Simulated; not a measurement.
# BSiH5+ (quartet): correlated methods under varied settings

What do other methods and options give for BSiH5+ (quartet) at this geometry, and how long do they take?

Program: an electronic-structure code, Gaussian basis. Level of theory: the settings change from run to run. These are calculated values, not measurements.

23 further runs of the same task are left out: 10 that didn't finish, 13 set aside as unsound or not needed. Runs told in other sessions of the task aren't counted.

### Step 1. What is computed

The geometry is a PBE0/def2-TZVP stationary point (not a proven minimum) of the parent state, kept for this charge and spin.

7 atoms, charge 1, spin multiplicity 4.

Atoms are counted from 1 here; the program's logs count them from 0.

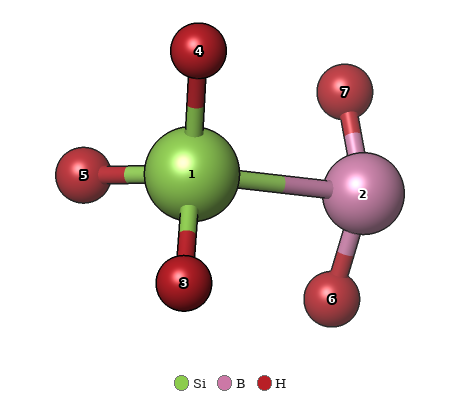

The geometry (silicon green, boron pink, hydrogen red); atoms are numbered from 1 in the order of the file.

### Step 2. CCSD/cc-pVDZ

The input, in.yaml:

```yaml
crystal:
  periodic: [false, false, false]
  atoms:
    - {symbol: Si, position_ang: [-0.018261, 0.000000, 0.580059]}
    - {symbol: B, position_ang: [0.127982, -0.000001, -1.510314]}
    - {symbol: H, position_ang: [0.661937, -1.230696, 1.055108]}
    - {symbol: H, position_ang: [0.661938, 1.230696, 1.055107]}
    - {symbol: H, position_ang: [-1.445963, 0.000001, 0.989065]}
    - {symbol: H, position_ang: [-0.370895, -1.096559, -1.531404]}
    - {symbol: H, position_ang: [-0.370894, 1.096559, -1.531405]}
basis:
  gaussian: {orbitals: cc-pVDZ}
total_charge: 1
magnetization: {spin_polarized: false, initial_magnetization: 3}
hamiltonian: {xc: {name: PBE}}
correlation: {method: ccsd, electrons: valence, diis_vectors: 12}
output: {forces: true}
```

Started as:

```
dft run in.yaml --threads 1 --pin off --events-out ev --progress --plain --max-ram 2393MiB
```

Standard output, cut to the lines that bear on the results:

```text
Functional definition: PBE
  name "PBE"
  cite "Perdew, Burke & Ernzerhof, Phys. Rev. Lett. 77, 3865 (1996) doi:10.1103/PhysRevLett.77.3865"
  parent pbe
[...]
528 factors; integrals over basis functions are off by at most 1.2e-3 eV
[...]
mean field -8613.99541392 eV, -316.5584926856 hartree, gradient 8.1e-7 eV, S^2 3.750000; 7 other end points of the search recorded, 0 dependent functions left out
[...]
6 core orbitals not correlated: weight in the atoms' cores, before any rotation towards them, 1.000 or more for the frozen orbitals, at most 0.000 for the correlated occupied ones
reference -8596.69821606 eV, -315.9228323888 hartree; 7, 4 occupied and 44, 47 virtual orbitals, 528 factors
second order -5.20315127 eV of doubles, -0.39462630 eV of singles
cycle   1  -6.03681102 eV  change    -1.1e0 eV  update   8.0e-2
[...]
cycle  18  -6.53719286 eV  change   -1.9e-7 eV  update   1.0e-7
WARN: these amplitudes may be one of several solutions (largest doubles amplitude 0.05, level shift 3.65 eV)
[...]
Total energy: -8603.23540892 eV, -316.1630697953 hartree
Atom 0 at    -0.018261     0.000000     0.580059 Å, force    -1.794879     0.000001    -0.207187 eV/Å
Atom 1 at     0.127982    -0.000001    -1.510314 Å, force     3.123524    -0.000001     0.267486 eV/Å
Atom 2 at     0.661937    -1.230696     1.055108 Å, force     0.774610    -0.647494     0.090563 eV/Å
Atom 3 at     0.661938     1.230696     1.055107 Å, force     0.774611     0.647493     0.090563 eV/Å
Atom 4 at    -1.445963     0.000001     0.989065 Å, force     0.045320    -0.000000    -0.139440 eV/Å
Atom 5 at    -0.370895    -1.096559    -1.531404 Å, force    -1.461594    -1.277454    -0.050992 eV/Å
Atom 6 at    -0.370894     1.096559    -1.531405 Å, force    -1.461593     1.277455    -0.050993 eV/Å
Dipole moment:    -0.062115     0.000000    -0.078435 e Å
```

It took 18 s on 1 thread of Arm Neoverse V1, shared host.

From the report: correlation -6.5372 eV; T1 0.031; largest double amplitude 0.05. The orbitals are Kohn-Sham ones, so correlation energy and T1 don't compare with those on Hartree-Fock orbitals. The report flags that the cluster equations may have other roots.

### Step 3. CCSDT/STO-3G

Changes to in.yaml since step 2:

```diff
@@ -11,3 +11,3 @@
 basis:
-  gaussian: {orbitals: cc-pVDZ}
+  gaussian: {orbitals: STO-3G}
 total_charge: 1
@@ -15,3 +15,2 @@
 hamiltonian: {xc: {name: PBE}}
-correlation: {method: ccsd, electrons: valence, diis_vectors: 12}
-output: {forces: true}
+correlation: {method: ccsdt, electrons: all}
```

Same command.

Standard output, cut to the lines that bear on the results:

```text
Functional definition: PBE
  name "PBE"
  cite "Perdew, Burke & Ernzerhof, Phys. Rev. Lett. 77, 3865 (1996) doi:10.1103/PhysRevLett.77.3865"
  parent pbe
[...]
330 factors; integrals over basis functions are off by at most 2.9e-8 eV
[...]
mean field -8514.34403489 eV, -312.8963720525 hartree, gradient 2.8e-6 eV, S^2 3.750000; 7 other end points of the search recorded, 0 dependent functions left out
[...]
reference -8498.41702727 eV, -312.3110653181 hartree; 13, 10 occupied and 6, 9 virtual orbitals, 330 factors
second order -2.22945858 eV of doubles, -0.29980610 eV of singles
cycle   1  -2.91535940 eV  change   -7.2e-1 eV  update   8.3e-2
[...]
cycle  18  -3.60384343 eV  change   -2.2e-7 eV  update   2.7e-7
WARN: these amplitudes may be one of several solutions (largest doubles amplitude 0.09, level shift 3.83 eV)
Total energy: -8502.02087070 eV, -312.4435041215 hartree
```

Wall time 11 s (1 thread of Arm Neoverse V1, shared host).

From the report: correlation -3.6038 eV; T1 0.025; largest double amplitude 0.09. The orbitals are Kohn-Sham ones, so correlation energy and T1 don't compare with those on Hartree-Fock orbitals. The report flags that the cluster equations may have other roots.

### Step 4. BCCD/def2-mTZVP

Changes to in.yaml since step 3:

```diff
@@ -11,6 +11,7 @@
 basis:
-  gaussian: {orbitals: STO-3G}
+  gaussian: {orbitals: def2-mTZVP}
 total_charge: 1
-magnetization: {spin_polarized: false, initial_magnetization: 3}
-hamiltonian: {xc: {name: PBE}}
-correlation: {method: ccsdt, electrons: all}
+magnetization: {spin_polarized: true, initial_magnetization: 3}
+hamiltonian: {xc: {name: r2SCAN}}
+correlation: {method: bccd, electrons: outside_noble_gas}
+output: {forces: true}
```

The command is unchanged.

Standard output, cut to the lines that bear on the results:

```text
Functional definition: r2SCAN
  name "r2SCAN"
  cite "Furness, Kaplan, Ning, Perdew & Sun, J. Phys. Chem. Lett. 11, 8208 (2020) doi:10.1021/acs.jpclett.0c02405"
  cite "Furness, Kaplan, Ning, Perdew & Sun, J. Phys. Chem. Lett. 11, 9248 (2020) doi:10.1021/acs.jpclett.0c03077"
  parent r2scan
[...]
539 factors; integrals over basis functions are off by at most 9.8e-4 eV
[...]
mean field -8618.32625968 eV, -316.7176483320 hartree, gradient 4.3e-6 eV, S^2 3.759242; 7 other end points of the search recorded, 0 dependent functions left out
6 core orbitals not correlated: weight in the atoms' cores, before any rotation towards them, 1.000 or more for the frozen orbitals, at most 0.000 for the correlated occupied ones
reference -8596.91242502 eV, -315.9307044230 hartree; 7, 4 occupied and 43, 46 virtual orbitals, 539 factors
second order -4.25291915 eV of doubles, -0.22846482 eV of singles
cycle   1  -4.84888125 eV  change   -8.6e-1 eV  update   7.7e-2
[...]
cycle  20  -5.32227976 eV  change   -6.7e-8 eV  update   8.9e-8
WARN: these amplitudes may be one of several solutions (largest doubles amplitude 0.05, level shift 3.29 eV)
[...]
Total energy: -8602.23470478 eV, -316.1262945965 hartree
Atom 0 at    -0.018261     0.000000     0.580059 Å, force    -1.590319     0.000001    -0.174170 eV/Å
Atom 1 at     0.127982    -0.000001    -1.510314 Å, force     2.902481    -0.000001     0.642543 eV/Å
Atom 2 at     0.661937    -1.230696     1.055108 Å, force     0.673394    -0.548322     0.039383 eV/Å
Atom 3 at     0.661938     1.230696     1.055107 Å, force     0.673394     0.548321     0.039382 eV/Å
Atom 4 at    -1.445963     0.000001     0.989065 Å, force     0.134264    -0.000000    -0.171827 eV/Å
Atom 5 at    -0.370895    -1.096559    -1.531404 Å, force    -1.396608    -0.959981    -0.187655 eV/Å
Atom 6 at    -0.370894     1.096559    -1.531405 Å, force    -1.396607     0.959983    -0.187656 eV/Å
Dipole moment:    -0.087111     0.000000    -0.071850 e Å
```

Run time: 30 s. Hardware: 1 thread of Arm Neoverse V1, shared host; peak memory 0.33 GiB.

From the report: ⟨S²⟩ of the determinant 3.759 (pure quartet: 3.75); correlation -5.3223 eV; largest double amplitude 0.05. The report flags that the cluster equations may have other roots.

### Step 5. MRCISD+Q(3,8)/STO-3G

Changes to in.yaml since step 4:

```diff
@@ -11,7 +11,5 @@
 basis:
-  gaussian: {orbitals: def2-mTZVP}
+  gaussian: {orbitals: STO-3G, fitting: {mean_field: def2-universal-jkfit}}
 total_charge: 1
-magnetization: {spin_polarized: true, initial_magnetization: 3}
-hamiltonian: {xc: {name: r2SCAN}}
-correlation: {method: bccd, electrons: outside_noble_gas}
-output: {forces: true}
+magnetization: {spin_polarized: false, initial_magnetization: 3}
+correlation: {method: fic_mrcisd_q, electrons: valence, active_space: {window: {electrons: 3, orbitals: 8}, states: [{multiplicity: 4, weights: [1, 1]}]}}
```

Launched as before.

Standard output, cut to the lines that bear on the results:

```text
Functional definition: HF
  name "HF"
  cite "Fock, Z. Phys. 61, 126 (1930) doi:10.1007/BF01340294"
  parent pbe
[...]
293 factors; integrals over basis functions are off by at most 7.5e-3 eV
[...]
mean field -8498.96078448 eV, -312.3310480273 hartree, gradient 9.2e-6 eV, S^2 3.750000; 3 other end points of the search recorded, 0 dependent functions left out
reference -8498.96078448 eV, -312.3310480273 hartree; 13, 10 occupied and 6, 9 virtual orbitals, 293 factors
state -8498.11930291 eV, -312.3001241497 hartree
state -8491.69483301 eV, -312.0640292355 hartree
contracted CI cycle   1: correlation 0.00000000 eV, 0.0000000000 hartree, residual 9.90e0 eV
contracted CI cycle   2: correlation -2.71853273 eV, -0.0999042351 hartree, residual 2.58e0 eV
contracted CI cycle   3: correlation -2.94304567 eV, -0.1081549333 hartree, residual 9.16e-1 eV
contracted CI cycle   4: correlation -2.99026548 eV, -0.1098902296 hartree, residual 5.99e-1 eV
[...]
contracted CI cycle  13: correlation -2.76646026 eV, -0.1016655395 hartree, residual 3.92e-1 eV
contracted CI cycle  14: correlation -2.76609855 eV, -0.1016522468 hartree, residual 1.26e-2 eV
contracted CI cycle  15: correlation -2.76610432 eV, -0.1016524589 hartree, residual 5.08e-3 eV
contracted CI cycle  16: correlation -2.76610521 eV, -0.1016524916 hartree, residual 1.76e-3 eV
contracted CI cycle  17: correlation -2.76610531 eV, -0.1016524951 hartree, residual 6.39e-4 eV
contracted CI cycle  18: correlation -2.76610533 eV, -0.1016524958 hartree, residual 4.68e-4 eV
state -8491.80316370 eV, -312.0680103149 hartree; corrected -8494.95354116 eV, -312.1837845513 hartree
state -8498.11930291 eV, -312.3001241497 hartree; corrected -8501.88372276 eV, -312.4384640276 hartree
state -8491.69483301 eV, -312.0640292355 hartree; corrected -8495.11234535 eV, -312.1896204977 hartree
WARN: 1 active orbitals are nearly empty or full. The corrections depend on them more than the energy does, and are more stable in an active space without them
Total energy: -8498.49803405 eV, -312.3140422626 hartree
```

It took 7.5 s on 1 thread of Arm Neoverse V1, shared host; peak memory 0.25 GiB.

From the report: 56 determinants; active occupations (of the averaged states) 1.00, 1.00, 0.50, 0.50, 0.00, 0.00, 0.00, 0.00. The report marks this result as in doubt.

### Step 6. CCSDT(Q)/B on ROHF/STO-3G

Changes to in.yaml since step 5:

```diff
@@ -11,5 +11,5 @@
 basis:
-  gaussian: {orbitals: STO-3G, fitting: {mean_field: def2-universal-jkfit}}
+  gaussian: {orbitals: STO-3G}
 total_charge: 1
 magnetization: {spin_polarized: false, initial_magnetization: 3}
-correlation: {method: fic_mrcisd_q, electrons: valence, active_space: {window: {electrons: 3, orbitals: 8}, states: [{multiplicity: 4, weights: [1, 1]}]}}
+correlation: {method: ccsdt_q_b, electrons: outside_noble_gas}
```

Same command.

Standard output, cut to the lines that bear on the results:

```text
Functional definition: HF
  name "HF"
  cite "Fock, Z. Phys. 61, 126 (1930) doi:10.1007/BF01340294"
  parent pbe
[...]
330 factors; integrals over basis functions are off by at most 2.9e-8 eV
[...]
mean field -8498.95038012 eV, -312.3306656739 hartree, gradient 1.5e-6 eV, S^2 3.750000; 4 other end points of the search recorded, 0 dependent functions left out
[...]
determinant -8498.95038012 eV, -312.3306656739 hartree, with singles and doubles -8501.82464698 eV, -312.4362930328 hartree
determinant -8497.86482312 eV, -312.2907721900 hartree, with singles and doubles -8500.61610639 eV, -312.3918799853 hartree
determinant -8496.71767789 eV, -312.2486153805 hartree, with singles and doubles -8500.02622643 eV, -312.3702022964 hartree
6 core orbitals not correlated: weight in the atoms' cores, before any rotation towards them, 1.000 or more for the frozen orbitals, at most 0.000 for the correlated occupied ones
reference -8498.95038012 eV, -312.3306656739 hartree; 7, 4 occupied and 6, 9 virtual orbitals, 330 factors
second order -1.79958808 eV of doubles, -0.03264819 eV of singles
cycle   1  -2.42822067 eV  change   -5.9e-1 eV  update   7.9e-2
[...]
cycle  16  -2.96321074 eV  change    3.9e-8 eV  update   1.3e-6
perturbative correction -0.00281892 eV, -0.0001035936 hartree
Total energy: -8501.91640978 eV, -312.4396652536 hartree
```

Wall time 3.4 s (1 thread of Arm Neoverse V1, shared host).

From the report: correlation -2.9660 eV; T1 0.056; largest double amplitude 0.08.

### Step 7. BCCD(T)/def2-mTZVP

Changes to in.yaml since step 6:

```diff
@@ -11,5 +11,9 @@
 basis:
-  gaussian: {orbitals: STO-3G}
+  gaussian: {orbitals: def2-mTZVP, fitting: {mean_field: def2-universal-jkfit}}
 total_charge: 1
 magnetization: {spin_polarized: false, initial_magnetization: 3}
-correlation: {method: ccsdt_q_b, electrons: outside_noble_gas}
+hamiltonian: {xc: {name: PBE}, pseudopotentials: {relativity: none}}
+correlation: {method: bccd_t, electrons: valence}
+accuracy: high
+scf: {omitted_lower_state_checks: [cluster_reference]}
+output: {forces: true}
```

Same command.

Standard output, cut to the lines that bear on the results:

```text
Functional definition: PBE
  name "PBE"
  cite "Perdew, Burke & Ernzerhof, Phys. Rev. Lett. 77, 3865 (1996) doi:10.1103/PhysRevLett.77.3865"
  parent pbe
[...]
293 factors; integrals over basis functions are off by at most 6.2e-1 eV
[...]
mean field -8614.08430481 eV, -316.5617593656 hartree, gradient 2.7e-8 eV, S^2 3.750000; 7 other end points of the search recorded, 0 dependent functions left out
6 core orbitals not correlated: weight in the atoms' cores, before any rotation towards them, 1.000 or more for the frozen orbitals, at most 0.000 for the correlated occupied ones
reference -8596.51190891 eV, -315.9159857272 hartree; 7, 4 occupied and 43, 46 virtual orbitals, 293 factors
second order -4.41139815 eV of doubles, -0.44016880 eV of singles
cycle   1  -5.17283766 eV  change   -9.2e-1 eV  update   8.0e-2
[...]
cycle  28  -5.65226276 eV  change   2.7e-10 eV  update  5.0e-10
perturbative correction -0.19552789 eV, -0.0071855176 hartree
WARN: these amplitudes may be one of several solutions (largest doubles amplitude 0.05, level shift 3.73 eV)
[...]
Total energy: -8602.35969956 eV, -316.1308880701 hartree
Atom 0 at    -0.018261     0.000000     0.580059 Å, force    -1.721833     0.000001    -0.440004 eV/Å
Atom 1 at     0.127982    -0.000001    -1.510314 Å, force     2.746821    -0.000001     0.627950 eV/Å
Atom 2 at     0.661937    -1.230696     1.055108 Å, force     0.745083    -0.621823     0.121017 eV/Å
Atom 3 at     0.661938     1.230696     1.055107 Å, force     0.745084     0.621822     0.121016 eV/Å
Atom 4 at    -1.445963     0.000001     0.989065 Å, force     0.104000    -0.000000    -0.121592 eV/Å
Atom 5 at    -0.370895    -1.096559    -1.531404 Å, force    -1.309578    -0.929611    -0.154193 eV/Å
Atom 6 at    -0.370894     1.096559    -1.531405 Å, force    -1.309577     0.929612    -0.154194 eV/Å
Dipole moment:    -0.077237     0.000000    -0.022365 e Å
Checks for a lower state left out: cluster_reference
```

It took 30 s on 1 thread of Arm Neoverse V1, shared host; peak memory 0.32 GiB.

From the report: correlation -5.8478 eV; largest double amplitude 0.05. The report flags that the cluster equations may have other roots.

### Step 8. All runs side by side

Where basis and cores are those of an earlier UCCSDT(Q)/cc-pVDZ run (-8603.6285 eV), and the records show the same count of frozen orbitals and kind of state, the miss against it is given; a blank cell means that this couldn't be shown. † marks a result that the program doubts.

| level | correlated | functions | energy (eV) | from UCCSDT(Q) (meV) | time |
| --- | --- | --- | --- | --- | --- |
| CCSD/cc-pVDZ (on PBE orbitals) † | valence | 57 | -8603.2354 | 393.1 | 18 s |
| CCSDT/STO-3G (on PBE orbitals) † | all | 19 | -8502.0209 |  | 11 s |
| BCCD/def2-mTZVP (on r2SCAN orbitals) † | outside noble gas | 56 | -8602.2347 |  | 30 s |
| MRCISD+Q(3,8)/STO-3G (mean of several states) † | valence | 19 | -8498.4980 |  | 7.5 s |
| CCSDT(Q)/B on ROHF/STO-3G | outside noble gas | 19 | -8501.9164 |  | 3.4 s |
| BCCD(T)/def2-mTZVP (on PBE orbitals) † | valence | 56 | -8602.3597 |  | 30 s |

### Step 9. What came out

| quantity | value |
| --- | --- |
| runs | 6 |
| quickest | CCSDT(Q)/B on ROHF/STO-3G, 3.4 s |
| slowest | BCCD(T)/def2-mTZVP (on PBE orbitals) †, 30 s |

What this shows: Total energies in different bases, with other cores or another treatment of relativity can't be set against each other. BCCD(T)/def2-mTZVP (on PBE orbitals) † took 9 times as long as CCSDT(Q)/B on ROHF/STO-3G; the jobs differ in more than the method. Cores frozen from Kohn-Sham orbitals shift the total energy.
